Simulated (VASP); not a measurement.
Charges calculation of I

I (2 atoms in the cell), computed with Kohn-Sham DFT of a periodic cell, PBE with rVV10, VASP PAW PBE potentials, recommended, spin-polarised (VASP 6.6.1).

The structure derives from a Materials Project entry. It belongs to a series of runs on one base structure; here: volume scaled by 1.25.

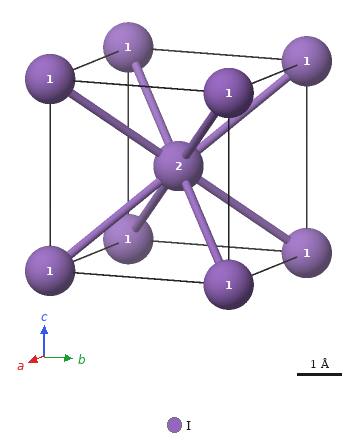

*The structure (ball-and-stick view of the cell of the calculation, seen slightly off an axis; atoms are numbered from 1 in the order of the input).*

INCAR
```
ALGO = Normal ; BPARAM = 10.0
CPARAM = 0.0093 ; EDIFF = 1E-6
ENCUT = 520 ; GGA = PE
ISIF = 2 ; ISMEAR = 0
ISPIN = 2 ; IVDW_NL = 2
LASPH = T ; LCHARG = F
LORBIT = 10 ; LREAL = F
LUSE_VDW = T ; LWAVE = F
MAGMOM = 0.5 0.5 ; NELM = 60
PREC = Accurate ; SIGMA = 0.05
```

KPOINTS
```
k-points
0
Gamma
  6 6 6
```

POSCAR
```
I 
 1.0000000000000000
     4.5014229300000004    0.0000000000000000    0.0000000000000000
     0.0000000000000000    4.5014229300000004    0.0000000000000000
     0.0000000000000000    0.0000000000000000    4.5014229300000004
 I  
   2
Cartesian
  0.0000000000000000  0.0000000000000000  0.0000000000000000
  2.2507114650000002  2.2507114650000002  2.2507114650000002
```

Machine: 1 thread of Intel Xeon (Granite Rapids), 96 GiB of memory available, shared host.

Command:
```bash
ase convert -i cif -o vasp I.cif POSCAR
cat potpaw_PBE.64/I/POTCAR > POTCAR
mpirun -np 1 vasp_std > vasp.out
```

OSZICAR
```
N       E                     dE             d eps       ncg     rms          rms(c)
DAV:   1     0.657792731407E+02    0.65779E+02   -0.48420E+03   960   0.864E+02
DAV:   2     0.285617527501E+01   -0.62923E+02   -0.60428E+02  1452   0.137E+02
DAV:   3    -0.127465322467E+01   -0.41308E+01   -0.40337E+01  1200   0.378E+01
DAV:   4    -0.134459179312E+01   -0.69939E-01   -0.69903E-01  1164   0.647E+00
DAV:   5    -0.134575326042E+01   -0.11615E-02   -0.11614E-02  1144   0.824E-01    0.263E+00
DAV:   6    -0.134394010522E+01    0.18132E-02   -0.16388E-02  1060   0.802E-01    0.171E+00
DAV:   7    -0.134334120375E+01    0.59890E-03   -0.15032E-02  1056   0.681E-01    0.476E-01
DAV:   8    -0.134376739227E+01   -0.42619E-03   -0.14091E-03  1056   0.288E-01    0.346E-01
DAV:   9    -0.134368003531E+01    0.87357E-04   -0.56578E-05  1116   0.639E-02    0.111E-01
DAV:  10    -0.134368545596E+01   -0.54206E-05   -0.10308E-04   988   0.533E-02    0.194E-02
DAV:  11    -0.134368656864E+01   -0.11127E-05   -0.32413E-06  1048   0.152E-02    0.704E-03
DAV:  12    -0.134368712401E+01   -0.55537E-06   -0.77321E-07   608   0.683E-03
   1 F= -.13436871E+01 E0= -.13411721E+01  d E =-.502995E-02  mag=     0.7873
```

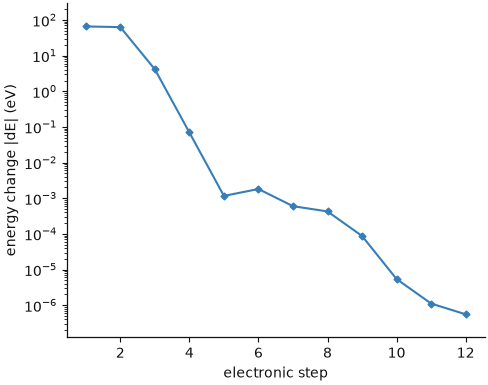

*Convergence of the self-consistent field: energy change |dE| against the electronic step.*

It takes 12 electronic steps.

Parts of OUTCAR
```
BPARAM = 10.0
   EDIFF = 1E-6
   ENCUT = 520
   GGA = PE
   ISIF = 2
   ISMEAR = 0
   ISPIN = 2
   IVDW_NL = 2
   LASPH = T
   LORBIT = 10
   LREAL = F
   NELM = 60
   PREC = Accurate

 ion  position               nearest neighbor table
   1  0.000  0.000  0.000-
   2  0.500  0.500  0.500-

  LATTYP: Found a simple cubic cell.
 ALAT       =     4.5014229300

  Lattice vectors:

 A1 = (   4.5014229300,   0.0000000000,   0.0000000000)
 A2 = (   0.0000000000,   4.5014229300,   0.0000000000)
 A3 = (   0.0000000000,   0.0000000000,   4.5014229300)

Analysis of symmetry for initial positions (statically):
=====================================================================
 Subroutine PRICEL returns following result:

  LATTYP: Found a body centered cubic cell.
 ALAT       =     4.5014229300

  Lattice vectors:

 A1 = (   2.2507114650,   2.2507114650,  -2.2507114650)
 A2 = (  -2.2507114650,   2.2507114650,   2.2507114650)
 A3 = (   2.2507114650,  -2.2507114650,   2.2507114650)

   2 primitive cells build up your supercell.

 Routine SETGRP: Setting up the symmetry group for a
 simple cubic supercell.

 Subroutine GETGRP returns: Found 48 space group operations
 (whereof 48 operations were pure point group operations)
 out of a pool of 48 trial point group operations.

The static configuration has the point symmetry O_h .

Analysis of symmetry for dynamics (positions and initial velocities):
=====================================================================
 Subroutine PRICEL returns following result:

  LATTYP: Found a body centered cubic cell.
 ALAT       =     4.5014229300

  Lattice vectors:

 A1 = (   2.2507114650,   2.2507114650,  -2.2507114650)
 A2 = (  -2.2507114650,   2.2507114650,   2.2507114650)
 A3 = (   2.2507114650,  -2.2507114650,   2.2507114650)

   2 primitive cells build up your supercell.

 Routine SETGRP: Setting up the symmetry group for a
 simple cubic supercell.

 Subroutine GETGRP returns: Found 48 space group operations
 (whereof 48 operations were pure point group operations)
 out of a pool of 48 trial point group operations.

The dynamic configuration has the point symmetry O_h .

Analysis of structural, dynamic, and magnetic symmetry:
=====================================================================
 Subroutine PRICEL returns following result:

  LATTYP: Found a body centered cubic cell.
 ALAT       =     4.5014229300

  Lattice vectors:

 A1 = (   2.2507114650,   2.2507114650,  -2.2507114650)
 A2 = (  -2.2507114650,   2.2507114650,   2.2507114650)
 A3 = (   2.2507114650,  -2.2507114650,   2.2507114650)

   2 primitive cells build up your supercell.

 Routine SETGRP: Setting up the symmetry group for a
 simple cubic supercell.

 Subroutine GETGRP returns: Found 48 space group operations
 (whereof 48 operations were pure point group operations)
 out of a pool of 48 trial point group operations.

The overall configuration has the point symmetry O_h .

 Subroutine INISYM returns: Found 48 space group operations
 (whereof 48 operations are pure point group operations),
 and found     2 'primitive' translations

----------------------------------------------------------------------------------------

                                     Primitive cell

  volume of cell :      45.6057

  direct lattice vectors                    reciprocal lattice vectors
     2.250711465  2.250711465 -2.250711465     0.222151976  0.222151976  0.000000000
    -2.250711465  2.250711465  2.250711465    -0.000000000  0.222151976  0.222151976
     2.250711465 -2.250711465  2.250711465     0.222151976  0.000000000  0.222151976

  length of vectors
     3.898346611  3.898346611  3.898346611     0.314170338  0.314170338  0.314170338

  position of ions in fractional coordinates (direct lattice)
     0.000000000  0.000000000  0.000000000

  ion indices of the primitive-cell ions
   primitive index   ion index
                 1           1

----------------------------------------------------------------------------------------

 KPOINTS: k-points

Automatic generation of k-mesh.
 Grid dimensions read from file:
 generate k-points for:    6    6    6

 Generating k-lattice:

  Cartesian coordinates                     Fractional coordinates (reciprocal lattice)
     0.037025329  0.000000000  0.000000000     0.166666667  0.000000000  0.000000000
     0.000000000  0.037025329  0.000000000     0.000000000  0.166666667  0.000000000
     0.000000000  0.000000000  0.037025329     0.000000000  0.000000000  0.166666667

  Length of vectors
     0.037025329  0.037025329  0.037025329

  Shift w.r.t. Gamma in fractional coordinates (k-lattice)
     0.000000000  0.000000000  0.000000000

 Subroutine IBZKPT returns following result:
 ===========================================

 Found     20 irreducible k-points:

 Following reciprocal coordinates:
            Coordinates               Weight
  0.000000  0.000000  0.000000      1.000000
  0.166667  0.000000  0.000000      6.000000
  0.333333  0.000000  0.000000      6.000000
  0.500000  0.000000  0.000000      3.000000
  0.166667  0.166667  0.000000     12.000000
  0.333333  0.166667  0.000000     24.000000
  0.500000  0.166667  0.000000     12.000000
  0.333333  0.333333  0.000000     12.000000
  0.500000  0.333333  0.000000     12.000000
  0.500000  0.500000  0.000000      3.000000
  0.166667  0.166667  0.166667      8.000000
  0.333333  0.166667  0.166667     24.000000
  0.500000  0.166667  0.166667     12.000000
  0.333333  0.333333  0.166667     24.000000
  0.500000  0.333333  0.166667     24.000000
  0.500000  0.500000  0.166667      6.000000
  0.333333  0.333333  0.333333      8.000000
  0.500000  0.333333  0.333333     12.000000
  0.500000  0.500000  0.333333      6.000000
  0.500000  0.500000  0.500000      1.000000
   k-points           NKPTS =     20   k-points in BZ     NKDIM =     20   number of bands    NBANDS=     12
   number of dos      NEDOS =    301   number of ions     NIONS =      2
   total plane-waves  NPLWV =  46656
   dimension x,y,z NGX =    36 NGY =   36 NGZ =   36
   dimension x,y,z NGXF=    72 NGYF=   72 NGZF=   72
   ions per type =               2
   NGX,Y,Z   is equivalent  to a cutoff of  13.30, 13.30, 13.30 a.u.
   NGXF,Y,Z  is equivalent  to a cutoff of  26.59, 26.59, 26.59 a.u.
 SYSTEM =  unknown system
   PREC   = accura    normal or accurate (medium, high low for compatibility)
   ISTART =      0    job   : 0-new  1-cont  2-samecut
   ICHARG =      2    charge: 1-file 2-atom 10-const
   ISPIN  =      2    spin polarized calculation?
   LNONCOLLINEAR =      F non collinear calculations
   LSORBIT =      F    spin-orbit coupling
   LASPH  =      T    aspherical Exc in radial PAW
   ENCUT  =  520.0 eV  38.22 Ry    6.18 a.u.   8.37  8.37  8.37*2*pi/ulx,y,z
   NELM   =     60;   NELMIN=  2; NELMDL= -5     # of ELM steps
   EDIFF  = 0.1E-05   stopping-criterion for ELM
   LREAL  =      F    real-space projection
   EDIFFG = 0.1E-04   stopping-criterion for IOM
   NSW    =      0    number of steps for IOM
   IBRION =     -1    ionic relax: 0-MD 1-quasi-New 2-CG
   NFREE  =      0    steps in history (QN), initial steepest desc. (CG)
   ISIF   =      2    stress and relaxation
   ISYM   =      2    0-nonsym 1-usesym 2-fastsym
   POTIM  = 0.5000    time-step for ionic-motion
   TEBEG  =    0.0;   TEEND  =   0.0 temperature during run
   PSTRESS=    0.0 pullay stress
   NELECT =      14.0000    total number of electrons
   NUPDOWN=      -1.0000    fix difference up-down
   EMIN   =  10.00;   EMAX   =-10.00  energy-range for DOS
   EFERMI =   0.00;   METHOD = LEGACY
   ISMEAR =     0;   SIGMA  =   0.05  broadening in eV -4-tet -1-fermi 0-gaus
   EFERMI_NEDOS =   21; number of points for ismear=-14 and -15
   IALGO  =     38    algorithm
   IMIX   =      4    mixing-type and parameters
     AMIX     =   0.40;   BMIX     =  1.00
     AMIX_MAG =   1.60;   BMIX_MAG =  1.00
  volume/ion in A,a.u.               =      45.61       307.76
  Fermi-wavevector in a.u.,A,eV,Ry     =   0.876532  1.656405 10.453466  0.768308
  Thomas-Fermi vector in A             =   1.996355
   LORBIT       =     10    0 simple, 1 ext, 2 COOP (PROOUT), +10 PAW based schemes
   GGA     = PE    functional components
   LHFCALC =     F    Hartree Fock is set to
   AEXX    =    0.0000 exact exchange contribution
   IVDW_NL    =     2    kernel type
   BPARAM     =10.0000
   IVDW    =     0    specifies the selected vdW correction
   LEPSILON=     F    determine dielectric tensor
   LRPA    =     F    only Hartree local field effects (RPA)
 spin polarized calculation
 Gauss-broadening in eV      SIGMA  =   0.05
  energy-cutoff  :      520.00
  volume of cell :       91.21
 maximum number of plane-waves:      2517
 NGX is ok and might be reduce to    36
   NGX = 17   NGY = 17   NGZ = 17

 number of electron      14.0000001 magnetization       0.7873452

 Free energy of the ion-electron system (eV)
  ---------------------------------------------------
  ext. energy  EPLUGINS =         0.00000000
  ---------------------------------------------------
  free energy    TOTEN  =        -1.34368712 eV

  energy without entropy =       -1.33865717  energy(sigma->0) =       -1.34117215

 E-fermi :   1.6581     XC(G=0):  -8.0097     alpha+bet : -7.7728

 val. band max:        1.6205310355   @ k =   0.3333   0.1667   0.0000
 cond. band min:       1.6596909727   @ k =   0.5000   0.3333   0.0000
 fundamental gap:      0.0391599372
 Fermi energy:         1.6580602042

 spin component 1

 k-point     1 :       0.0000    0.0000    0.0000
  band No.  band energies     occupation
      1     -10.6500      1.00000
      2      -9.3949      1.00000
      3      -0.2178      1.00000
      4      -0.2178      1.00000
      5      -0.2178      1.00000
      6       2.0025      0.00000
      7       2.0025      0.00000
      8       2.0025      0.00000
      9       6.9900      0.00000
     10       6.9900      0.00000
     11       7.4810      0.00000
     12      11.2996      0.00000

 k-point     2 :       0.1667    0.0000    0.0000
  band No.  band energies     occupation
      1     -10.5621      1.00000
      2      -9.4685      1.00000
      3      -0.3244      1.00000
      4      -0.0895      1.00000
      5      -0.0895      1.00000
      6       1.5096      0.99999
      7       1.8326      0.00000
      8       1.8326      0.00000
      9       7.1823      0.00000
     10       7.6639      0.00000
     11       8.1559      0.00000
     12      11.1262      0.00000

 k-point     3 :       0.3333    0.0000    0.0000
  band No.  band energies     occupation
      1     -10.3216      1.00000
      2      -9.6825      1.00000
      3      -0.3936      1.00000
      4       0.2746      1.00000
      5       0.2746      1.00000
      6       0.6028      1.00000
      7       1.3829      1.00000
      8       1.3829      1.00000
      9       7.7579      0.00000
     10       9.2518      0.00000
     11       9.4616      0.00000
     12      10.0373      0.00000

 k-point     4 :       0.5000    0.0000    0.0000
  band No.  band energies     occupation
      1      -9.9960      1.00000
      2      -9.9960      1.00000
      3      -0.1033      1.00000
      4      -0.1033      1.00000
      5       0.8068      1.00000
      6       0.8068      1.00000
      7       0.8068      1.00000
      8       0.8068      1.00000
      9       8.7129      0.00000
     10       8.7129      0.00000
     11      10.2607      0.00000
     12      10.2607      0.00000

 k-point     5 :       0.1667    0.1667    0.0000
  band No.  band energies     occupation
      1     -10.4805      1.00000
      2      -9.5259      1.00000
      3      -0.5981      1.00000
      4       0.0304      1.00000
      5       0.2022      1.00000
      6       0.8870      1.00000
      7       1.7027      0.10313
      8       1.9641      0.00000
      9       7.5965      0.00000
     10       8.0760      0.00000
     11       8.4574      0.00000
     12      10.4786      0.00000

 [... the levels of 14 k-points are left out ...]

 k-point    20 :       0.5000    0.5000    0.5000
  band No.  band energies     occupation
      1      -9.7904      1.00000
      2      -9.7904      1.00000
      3      -0.1212      1.00000
      4      -0.1212      1.00000
      5      -0.1212      1.00000
      6      -0.1212      1.00000
      7      -0.1212      1.00000
      8      -0.1212      1.00000
      9      11.2254      0.00000
     10      11.2254      0.00000
     11      11.2254      0.00000
     12      11.2254      0.00000
 Fermi energy:         1.6580602042

 spin component 2

 k-point     1 :       0.0000    0.0000    0.0000
  band No.  band energies     occupation
      1     -10.3900      1.00000
      2      -9.1146      1.00000
      3       0.0303      1.00000
      4       0.0303      1.00000
      5       0.0303      1.00000
      6       2.2989      0.00000
      7       2.2989      0.00000
      8       2.2989      0.00000
      9       7.1280      0.00000
     10       7.1280      0.00000
     11       7.5629      0.00000
     12      11.4529      0.00000

 k-point     2 :       0.1667    0.0000    0.0000
  band No.  band energies     occupation
      1     -10.3009      1.00000
      2      -9.1895      1.00000
      3      -0.0804      1.00000
      4       0.1607      1.00000
      5       0.1607      1.00000
      6       1.7873      0.00013
      7       2.1243      0.00000
      8       2.1243      0.00000
      9       7.3208      0.00000
     10       7.8101      0.00000
     11       8.2557      0.00000
     12      11.2711      0.00000

 k-point     3 :       0.3333    0.0000    0.0000
  band No.  band energies     occupation
      1     -10.0569      1.00000
      2      -9.4074      1.00000
      3      -0.1537      1.00000
      4       0.5311      1.00000
      5       0.5311      1.00000
      6       0.8581      1.00000
      7       1.6630      0.44499
      8       1.6630      0.44499
      9       7.8982      0.00000
     10       9.4142      0.00000
     11       9.5865      0.00000
     12      10.1873      0.00000

 k-point     4 :       0.5000    0.0000    0.0000
  band No.  band energies     occupation
      1      -9.7262      1.00000
      2      -9.7262      1.00000
      3       0.1399      1.00000
      4       0.1399      1.00000
      5       1.0737      1.00000
      6       1.0737      1.00000
      7       1.0737      1.00000
      8       1.0737      1.00000
      9       8.8567      0.00000
     10       8.8567      0.00000
     11      10.4164      0.00000
     12      10.4164      0.00000

 k-point     5 :       0.1667    0.1667    0.0000
  band No.  band energies     occupation
      1     -10.2181      1.00000
      2      -9.2479      1.00000
      3      -0.3592      1.00000
      4       0.2827      1.00000
      5       0.4562      1.00000
      6       1.1497      1.00000
      7       1.9914      0.00000
      8       2.2599      0.00000
      9       7.7401      0.00000
     10       8.2250      0.00000
     11       8.5608      0.00000
     12      10.6150      0.00000

 [... the levels of 14 k-points are left out ...]

 k-point    20 :       0.5000    0.5000    0.5000
  band No.  band energies     occupation
      1      -9.5160      1.00000
      2      -9.5160      1.00000
      3       0.1220      1.00000
      4       0.1220      1.00000
      5       0.1220      1.00000
      6       0.1220      1.00000
      7       0.1220      1.00000
      8       0.1220      1.00000
      9      11.3844      0.00000
     10      11.3844      0.00000
     11      11.3844      0.00000
     12      11.3844      0.00000

------------------------ aborting loop because EDIFF is reached ----------------------------------------

  FORCE on cell =-STRESS in cart. coord.  units (eV):
  Direction    XX          YY          ZZ          XY          YZ          ZX
  --------------------------------------------------------------------------------------
  -------------------------------------------------------------------------------------
  Total       -1.9968716     -1.9968716     -1.9968716      0.0000000      0.0000000     -0.0000000
  in kB      -35.0760980    -35.0760980    -35.0760980      0.0000000      0.0000000     -0.0000000
  external PRESSURE =     -35.0760980 kB  Pullay stress =       0.0000000 kB

 VOLUME and BASIS-vectors are now :
 -----------------------------------------------------------------------------
  energy-cutoff  :      520.00
  volume of cell :       91.21
      direct lattice vectors                 reciprocal lattice vectors
     4.501422930  0.000000000  0.000000000     0.222151976  0.000000000  0.000000000
     0.000000000  4.501422930  0.000000000     0.000000000  0.222151976  0.000000000
     0.000000000  0.000000000  4.501422930     0.000000000  0.000000000  0.222151976

 POSITION                                       TOTAL-FORCE (eV/Angst)
 -----------------------------------------------------------------------------------
      0.00000      0.00000      0.00000         0.000000      0.000000      0.000000
      2.25071      2.25071      2.25071        -0.000000     -0.000000     -0.000000
 -----------------------------------------------------------------------------------
    total drift:                               -0.000000      0.000000      0.000000

  FREE ENERGIE OF THE ION-ELECTRON SYSTEM (eV)
  ---------------------------------------------------
  free  energy   TOTEN  =        -1.3436871240 eV

  energy  without entropy=       -1.3386571715  energy(sigma->0) =       -1.34117215

 total charge

# of ion       s       p       d       tot
------------------------------------------
    1        1.539   2.576   0.008   4.123
    2        1.539   2.576   0.008   4.123
--------------------------------------------------
tot          3.077   5.152   0.017   8.246

 magnetization (x)

# of ion       s       p       d       tot
------------------------------------------
    1        0.008   0.257   0.000   0.266
    2        0.008   0.257   0.000   0.266
--------------------------------------------------
tot          0.016   0.515   0.000   0.532
```

CONTCAR
```
I
   1.00000000000000
     4.5014229300000004    0.0000000000000000    0.0000000000000000
     0.0000000000000000    4.5014229300000004    0.0000000000000000
     0.0000000000000000    0.0000000000000000    4.5014229300000004
  I
     2
Direct
     0.0000000000000000    0.0000000000000000    0.0000000000000000
     0.5000000000000000    0.5000000000000000    0.5000000000000000

  0.00000000E+00  0.00000000E+00  0.00000000E+00
  0.00000000E+00  0.00000000E+00  0.00000000E+00
```

Summary

```tsv
quantity	value
outcome	converged
space group (tolerance 0.01 Å)	Im-3m (229)
electrons treated	14
free energy	−1.3437 eV
Fermi energy of the self-consistent step	1.658 eV
gap on the k-point mesh	none (metallic)
net moment of the cell	0.79 μB
pressure	−3.51 GPa
largest force (length of the vector)	under 0.001 eV/Å
wall time	42 s
peak memory	0.43 GiB
```
